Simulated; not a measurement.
# Collinear magnetic orders of hypothetical NaVBr3, part 2 of 2

A self-consistent run ends on one state, which hangs on the start. Several orders of hypothetical NaVBr3 are therefore started and their energies compared.

Plane-wave spin-polarised DFT; first run at LDA with U = 2.56 eV on V d; each input names its own settings.

So far, largest site moment (μB): step 4 (run 1 (ferro +)) 2.49.

## 5. Start 2: antiferro q=(1/2,1/2,1/2) +−

Level of this step: LDA with U = 2.56 eV on V d; plane-wave spin-polarised DFT, collinear, default PAW files, self-consistent single point.

Wavevectors q are in fractions of the reciprocal vectors of the first cell as typed.

Now an order with opposed moments, at the same cutoff and smearing.

To compare like with like, the orbital state of the lowest run so far is carried over.

The cell is doubled to 10 atoms to hold this order.

File input.yaml:

```yaml
crystal:
  lattice:
    - [10.24117678, 0.0, 0.0]
    - [5.12058839, 5.12058839, 0.0]
    - [5.12058839, 0.0, 5.12058839]
  atoms:
    - { symbol: Na, position: [0.0, 0.0, 0.0] }
    - { symbol: Na, position: [0.5, 0.0, 0.0] }
    - { symbol: V, position: [0.75, 0.5, 0.5], spin: 2.0 }
    - { symbol: V, position: [0.25, 0.5, 0.5], spin: -2.0 }
    - { symbol: Br, position: [0.0, 0.0, 0.5] }
    - { symbol: Br, position: [0.5, 0.0, 0.5] }
    - { symbol: Br, position: [0.0, 0.5, 0.0] }
    - { symbol: Br, position: [0.5, 0.5, 0.0] }
    - { symbol: Br, position: [0.5, 0.5, 0.5] }
    - { symbol: Br, position: [0.0, 0.5, 0.5] }
magnetization:
  spin_polarized: true
kpoints:
  mp_grid: { grid: [3, 6, 6] }
hamiltonian:
  xc: lda
  hubbard:
    occupation_matrices:
      a1_more:
        matrix:
          - [0.1836, 0.0, 0.0, 0.0, 0.0]
          - [0.0, 0.9874, 0.0, 0.0, 0.0]
          - [0.0, 0.0, 0.9874, 0.0, 0.0]
          - [0.0, 0.0, 0.0, 0.1836, 0.0]
          - [0.0, 0.0, 0.0, 0.0, 0.9874]
      a1_less:
        matrix:
          - [0.1367, 0.0, 0.0, 0.0, 0.0]
          - [0.0, 0.0461, 0.0, 0.0, 0.0]
          - [0.0, 0.0, 0.0461, 0.0, 0.0]
          - [0.0, 0.0, 0.0, 0.1367, 0.0]
          - [0.0, 0.0, 0.0, 0.0, 0.0461]
    sites:
      - { site: 2, l: d, u_eff: 2.56, starting_ns: [{ spin: up, occupation_matrix: a1_more }, { spin: down, occupation_matrix: a1_less }] }
      - { site: 3, l: d, u_eff: 2.56, starting_ns: [{ spin: up, occupation_matrix: a1_less }, { spin: down, occupation_matrix: a1_more }] }
scf:
  occupations: { method: fermi_dirac, width: 0.05 }
  lower_state_search: "off"
checkpoint:
  write: ground.run
  compress: false
  write_wavefunctions: false
  write_every: 100000
```

On the command line:

```
> dft run input.yaml --threads 2 --pin off --max-ram 5120MiB --backend cpu --events-out ev --progress --plain --runs-dir out
```

Numbers of over 12 decimals in the logs are rounded to 6 here.

The log of the run:

```text
[...]
Crystal: 10 atoms, lattice volume = 268.528 Å³
Basis set: ecut = 420 eV, 5209 PW (Γ)
Bands: 55, of which v1, the nominal top of the filled ones, is band 43 counted from 1 (42 counted from 0)
Symmetry: 48 space group operations
[...]
k-points: 10 of 108
[...]
Starting moments: Σ|m| = 4 μB on 2 of 10 sites
Starting magnetic order: antiferromagnet; a translation exchanges its spin sublattices: spin-degenerate at every k-point
[...]
SCF iter   1: F=—  HF=-24831.413423 eV  |F-HF|=—  |Δ(HF+E_count)|=         —  Δρ=8.11e-2 (↑8.11e-2 ↓8.11e-2)  dr2=9.16e1  dr2_m=2.47e0  M=0.000 μB ∫|m|=6.238 μB  β_m=1.00  ethr=3.10e-3  ⟨swp⟩=9.8  Hψ=2475  notcnv=0  defer=7
[...]
SCF iter  12: F=-24823.506052 eV  HF=-24823.506052 eV  |F-HF|=1.42e-10  |Δ(HF+E_count)|=   1.68e-9  Δρ=5.35e-7 (↑5.35e-7 ↓5.35e-7)  dr2=4.45e-9  dr2_m=8.12e-11  M=0.000 μB ∫|m|=6.297 μB  ethr=8.99e-11  ⟨swp⟩=1.0  Hψ=1477  notcnv=0
SCF 1 converged in 12 iterations: F = -24823.506052 eV  dr2 = 4.45e-9
[...]
SCF converged after 12 iterations
an eigenvalue changed by more than its tolerance at an iteration that met the thresholds in force, so the SCF went on 1 time: the last check found none over its tolerance
Magnetization: 0.0000 μB (43.0000 up, 43.0000 down)
Absolute magnetization: 6.2997 μB (∫|ρ↑−ρ↓|, with the PAW one-centre terms)
[...]
Per-site moments (μB) at R_I (Å): [(-2.90003934579389e-16, 1.493581), (2.900039345793891e-16, 1.493581), (2.510397, 1.056121), (-2.510397, 1.056121), (4.72427913256288e-17, 1.056121), (-4.7242791325628885e-17, 1.056121), (-5.4781694998976554e-17, 1.056121), (5.478169499897658e-17, 1.056121), (-7.454298884839335e-17, 1.056121), (7.72572896901773e-17, 1.056121)]
Free energy (F): -24823.506052 eV
[...]
Internal energy: -24823.506052 eV  (E = F + TS)
E sigma→0 (E₀):  -24823.506052 eV
Fermi energy:    5.220985 eV
[...]
--- Specified on-site occupations, and those of the state reported ---
  electrons in the specified blocks: 7.4822 specified, 7.5095 found
  site 2 (l=d) ↑: largest change of an orbital's occupation 0.0133; electrons 3.3294 specified, 3.3482 found; spectral distance 0.0193
  site 3 (l=d) ↓: largest change of an orbital's occupation 0.0133; electrons 3.3294 specified, 3.3482 found; spectral distance 0.0193
[...]
Occupation matrices written to <dir>
```

Run time: 9.1 s. Hardware: 2 threads of Arm Neoverse V1, shared host; peak memory 0.76 GiB; 17 s of CPU time.

Site moment by atom:

```tsv
atom	site moment (μB)
Na1	0.00
Na2	0.00
V3	2.51
V4	-2.51
Br5	0.00
Br6	0.00
Br7	0.00
Br8	0.00
Br9	0.00
Br10	0.00
```

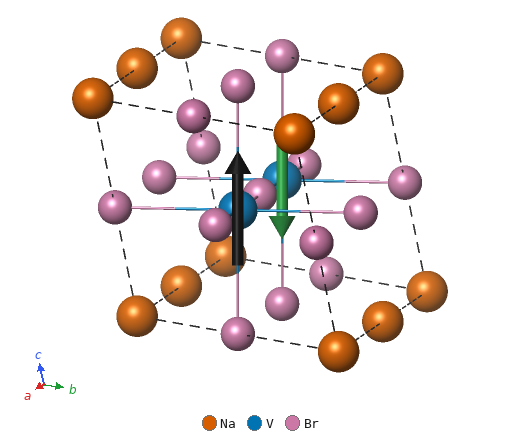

Site moment as arrows, the longest 2.51 μB. Up and down stand for the sign. Arrows give size and sign along the axis of quantisation, drawn up and down the page. The two directions have two colours. Some periodic images of atoms are drawn too.

The run ends antiferromagnetic, with moments up to 2.51 μB, 12.7 meV an atom below the first run in free energy.

## 6. Order 3, typed as antiferro q=(0,0,1/2) +−

The density is converged from the given moments; the state reached depends on that start.

To compare like with like, the orbital state of the lowest run so far is carried over.

The cell is doubled to 10 atoms to hold this order.

This run holds the same structure in another cell (a 10.241 → 5.121 Å, b 7.242 → 5.121 Å, c 7.242 → 10.241 Å, α 60.0 → 90.0°, β 45.0 → 90.0°, γ 45.0 → 90.0°).

File input.yaml:

```yaml
crystal:
  lattice:
    - [5.12058839, 0.0, 0.0]
    - [0.0, 5.12058839, 0.0]
    - [0.0, 0.0, 10.24117678]
  atoms:
    - { symbol: Na, position: [0.0, 0.0, 0.0] }
    - { symbol: Na, position: [0.0, 0.0, 0.5] }
    - { symbol: V, position: [0.5, 0.5, 0.25], spin: 2.0 }
    - { symbol: V, position: [0.5, 0.5, 0.75], spin: -2.0 }
    - { symbol: Br, position: [0.5, 0.0, 0.25] }
    - { symbol: Br, position: [0.5, 0.0, 0.75] }
    - { symbol: Br, position: [0.5, 0.5, 0.0] }
    - { symbol: Br, position: [0.5, 0.5, 0.5] }
    - { symbol: Br, position: [0.0, 0.5, 0.25] }
    - { symbol: Br, position: [0.0, 0.5, 0.75] }
magnetization:
  spin_polarized: true
kpoints:
  mp_grid: { grid: [6, 6, 3] }
hamiltonian:
  xc: lda
  hubbard:
    occupation_matrices:
      a1_more:
        matrix:
          - [0.1969, 0.0, 0.0, 0.0, 0.0]
          - [0.0, 0.9848, 0.0, 0.0, 0.0]
          - [0.0, 0.0, 0.9848, 0.0, 0.0]
          - [0.0, 0.0, 0.0, 0.1969, 0.0]
          - [0.0, 0.0, 0.0, 0.0, 0.9848]
      a1_less:
        matrix:
          - [0.1278, 0.0, 0.0, 0.0, 0.0]
          - [0.0, 0.0503, 0.0, 0.0, 0.0]
          - [0.0, 0.0, 0.0503, 0.0, 0.0]
          - [0.0, 0.0, 0.0, 0.1278, 0.0]
          - [0.0, 0.0, 0.0, 0.0, 0.0503]
    sites:
      - { site: 2, l: d, u_eff: 2.56, starting_ns: [{ spin: up, occupation_matrix: a1_more }, { spin: down, occupation_matrix: a1_less }] }
      - { site: 3, l: d, u_eff: 2.56, starting_ns: [{ spin: up, occupation_matrix: a1_less }, { spin: down, occupation_matrix: a1_more }] }
scf:
  occupations: { method: fermi_dirac, width: 0.05 }
  lower_state_search: "off"
checkpoint:
  write: ground.run
  compress: false
  write_wavefunctions: false
  write_every: 100000
```

The log of the run:

```text
[...]
Crystal: 10 atoms, lattice volume = 268.528 Å³
Basis set: ecut = 420 eV, 5195 PW (Γ)
Bands: 55, of which v1, the nominal top of the filled ones, is band 43 counted from 1 (42 counted from 0)
Symmetry: 16 space group operations
[...]
k-points: 20 of 108
[...]
Starting moments: Σ|m| = 4 μB on 2 of 10 sites
[...]
Free energy (F): -24823.426933 eV
[...]
Internal energy: -24823.426933 eV  (E = F + TS)
E sigma→0 (E₀):  -24823.426933 eV
Entropy (-TS):   -0.000000 eV (-0.000 meV/atom)
Fermi energy:    5.046324 eV
[...]
--- Specified on-site occupations, and those of the state reported ---
  electrons in the specified blocks: 7.5094 specified, 7.4925 found
[...]
Occupation matrices written to <dir>
[key lines of the parts left out:]
SCF converged after 11 iterations
Magnetization: 0.0000 μB (43.0000 up, 43.0000 down)
```

Elapsed: 13 s, on 2 threads; peak memory 0.83 GiB.

Site moment by atom:

```tsv
atom	site moment (μB)
Na1	0.00
Na2	0.00
V3	2.49
V4	-2.49
Br5	0.00
Br6	0.00
Br7	0.00
Br8	0.00
Br9	0.00
Br10	0.00
```

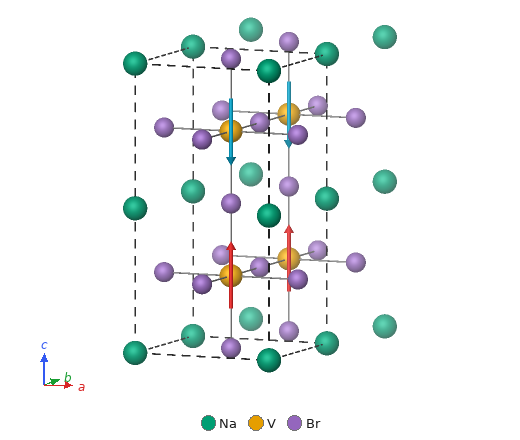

Site moment as arrows, the longest 2.49 μB. Up and down stand for the sign. Arrows give size and sign along the axis of quantisation, drawn up and down the page. The two directions have two colours. 1×2×1 cells are drawn. Some periodic images of atoms are drawn too.

The run ends antiferromagnetic, with moments up to 2.49 μB, 4.81 meV an atom below the first run in free energy.

## 7. Start 4: antiferro q=(0,1/2,1/2) +−

The density is converged from the given moments; the state reached depends on that start.

To compare like with like, the orbital state of the lowest run so far is carried over.

The cell is doubled to 10 atoms to hold this order.

This run holds the same structure in another cell (b 5.121 → 10.241 Å, c 10.241 → 7.242 Å, α 90.0 → 45.0°).

input.yaml, the sections that differ from step 6:

```yaml
crystal:
  lattice:
    - [5.12058839, 0.0, 0.0]
    - [0.0, 10.24117678, 0.0]
    - [0.0, 5.12058839, 5.12058839]
  atoms:
    - { symbol: Na, position: [0.0, 0.0, 0.0] }
    - { symbol: Na, position: [0.0, 0.5, 0.0] }
    - { symbol: V, position: [0.5, 0.0, 0.5], spin: 2.0 }
    - { symbol: V, position: [0.5, 0.5, 0.5], spin: -2.0 }
    - { symbol: Br, position: [0.5, 0.75, 0.5] }
    - { symbol: Br, position: [0.5, 0.25, 0.5] }
    - { symbol: Br, position: [0.5, 0.25, 0.0] }
    - { symbol: Br, position: [0.5, 0.75, 0.0] }
    - { symbol: Br, position: [0.0, 0.0, 0.5] }
    - { symbol: Br, position: [0.0, 0.5, 0.5] }
kpoints:
  mp_grid: { grid: [6, 3, 6] }
# magnetization, hamiltonian, scf, checkpoint: as in step 6
```

The log of the run:

```text
[...]
Crystal: 10 atoms, lattice volume = 268.528 Å³
Basis set: ecut = 420 eV, 5225 PW (Γ)
Bands: 55, of which v1, the nominal top of the filled ones, is band 43 counted from 1 (42 counted from 0)
Symmetry: 16 space group operations
[...]
k-points: 24 of 108
[...]
Starting moments: Σ|m| = 4 μB on 2 of 10 sites
[...]
Free energy (F): -24823.469451 eV
[...]
Internal energy: -24823.469451 eV  (E = F + TS)
E sigma→0 (E₀):  -24823.469451 eV
Entropy (-TS):   -0.000000 eV (-0.000 meV/atom)
Fermi energy:    5.065903 eV
[...]
--- Specified on-site occupations, and those of the state reported ---
  electrons in the specified blocks: 7.5094 specified, 7.5014 found
[...]
Occupation matrices written to <dir>
[key lines of the parts left out:]
SCF converged after 12 iterations
Magnetization: 0.0000 μB (43.0000 up, 43.0000 down)
```

Run time: 21 s. Hardware: 2 threads; peak memory 0.94 GiB; 38 s of CPU time.

The run ends antiferromagnetic, with moments up to 2.50 μB, 9.06 meV an atom below the first run in free energy.

## 8. Order 5, typed as ferro +

The same order again, its shells started from the orbital state of the lowest run.

File input.yaml:

```yaml
crystal:
  lattice:
    - [5.12058839, 0.0, 0.0]
    - [0.0, 5.12058839, 0.0]
    - [0.0, 0.0, 5.12058839]
  atoms:
    - { symbol: Na, position: [0.0, 0.0, 0.0] }
    - { symbol: V, position: [0.5, 0.5, 0.5], spin: 2.0 }
    - { symbol: Br, position: [0.5, 0.0, 0.5] }
    - { symbol: Br, position: [0.5, 0.5, 0.0] }
    - { symbol: Br, position: [0.0, 0.5, 0.5] }
magnetization:
  spin_polarized: true
kpoints:
  mp_grid: { grid: [6, 6, 6] }
hamiltonian:
  xc: lda
  hubbard:
    occupation_matrices:
      a1_more:
        matrix:
          - [0.1969, 0.0, 0.0, 0.0, 0.0]
          - [0.0, 0.9848, 0.0, 0.0, 0.0]
          - [0.0, 0.0, 0.9848, 0.0, 0.0]
          - [0.0, 0.0, 0.0, 0.1969, 0.0]
          - [0.0, 0.0, 0.0, 0.0, 0.9848]
      a1_less:
        matrix:
          - [0.1278, 0.0, 0.0, 0.0, 0.0]
          - [0.0, 0.0503, 0.0, 0.0, 0.0]
          - [0.0, 0.0, 0.0503, 0.0, 0.0]
          - [0.0, 0.0, 0.0, 0.1278, 0.0]
          - [0.0, 0.0, 0.0, 0.0, 0.0503]
    sites:
      - { site: 1, l: d, u_eff: 2.56, starting_ns: [{ spin: up, occupation_matrix: a1_more }, { spin: down, occupation_matrix: a1_less }] }
scf:
  occupations: { method: fermi_dirac, width: 0.05 }
  lower_state_search: "off"
checkpoint:
  write: ground.run
  compress: false
  write_wavefunctions: false
  write_every: 100000
```

The log of the run:

```text
[...]
Crystal: 5 atoms, lattice volume = 134.264 Å³
Basis set: ecut = 420 eV, 2601 PW (Γ)
Bands: 28, of which v1, the nominal top of the filled ones, is band 22 counted from 1 (21 counted from 0)
Symmetry: 48 space group operations
[...]
k-points: 20 of 216
[...]
Starting moments: Σ|m| = 2 μB on 1 of 5 sites
[...]
Free energy (F): -12411.689438 eV
[...]
Internal energy: -12411.689438 eV  (E = F + TS)
E sigma→0 (E₀):  -12411.689438 eV
Entropy (-TS):   -0.000000 eV (-0.000 meV/atom)
Fermi energy:    5.037948 eV
[...]
--- Specified on-site occupations, and those of the state reported ---
  electrons in the specified blocks: 3.7547 specified, 3.7411 found
[...]
Occupation matrices written to <dir>
[key lines of the parts left out:]
SCF converged after 14 iterations
Magnetization: 3.0000 μB (23.0000 up, 20.0000 down)
```

Wall time 6.9 s (2 threads); peak memory 0.46 GiB.

The run ends ferromagnetic, with moments up to 2.49 μB.

It ends on the same state as the earlier run of this order.

## 9. Energies of the orders

Lowest of the starts tried; no proof of the ground state. Ranking, by row:

```tsv
typed order	final state	order kept	energy over the lowest (meV an atom)	energy (meV a magnetic atom)	largest moment (μB)	net moment (μB a cell)	atoms
antiferro q=(1/2,1/2,1/2) +-	antiferromagnetic	yes	0	0	2.51	0	10
antiferro q=(0,1/2,1/2) +-	antiferromagnetic	yes	3.66	18.3	2.501	0	10
antiferro q=(0,0,1/2) +-	antiferromagnetic	yes	7.912	39.56	2.493	0	10
ferro +	ferromagnetic	yes	12.72	63.59	2.487	3	5
```

## 10. Against a Heisenberg model

Couplings from a run on the lowest state (constrained moments), for some of the shells:

```tsv
pair	distance (Å)	mean J (meV)	range within the shell (meV)
V–V	5.12	-5.26	0
V–V	7.24	-0.184	0
V–V	8.87	-0.00146	0
```

With E = −Σ J e·e over ordered pairs, summed pair by pair out to 10.24 Å, the orders cost (meV a magnetic atom):

```tsv
typed order	self-consistent	from the couplings
antiferro q=(1/2,1/2,1/2) +-	0.0	0.0
antiferro q=(0,1/2,1/2) +-	18.3	18.1
antiferro q=(0,0,1/2) +-	39.6	39.1
ferro +	63.6	63.1
```

## 11. Summary of results

| Item | Value |
| --- | --- |
| lowest state found | antiferromagnetic (typed antiferro q=(1/2,1/2,1/2) +−) |
| largest site moment in that state | 2.51 μB |
| net moment a cell in that state | 0 μB |
| next state | antiferromagnetic, 18.3 meV a magnetic atom higher |

**Reading.** Of the runs that finished, the antiferromagnetic state from the start «antiferro q=(1/2,1/2,1/2) +−» lies lowest, with moments up to 2.51 μB, 18 meV a magnetic atom below the next, another antiferromagnetic state. The moments on V change by no more than 1 % between the orders, so they keep their size. The couplings rank the orders as the self-consistent runs do; the largest miss is 0.456 meV, on an order at 63.6 meV. Over both relaxations the volume changed by +82.2 %. The shortest V–V distance went from 4.19 to 5.12 Å.

What this leaves open: Only the starts of this study were tried, which is no proof of the ground state: further patterns and wavevectors are not in the ranking. The program's own search for lower states was off in the run that this rests on. The compound is invented; its stability against other structures was not tested.

[Logs and program files are shortened in this print: banners, set-up blocks, solver, clock and traceback lines can be left out without a mark of their own.]

[Logs are printed without paths, hosts, clocks, repeated set-up lines and the standing remarks that a program may print on its own settings, such as how far it seeks lower states.]

[Hosts, paths, dates, database ids (printed as entryN), source tags and the programs' standing remarks are cut or masked in the printed files.]

[Where a cell is said to come from a database of computed structures, the database is the Materials Project.]
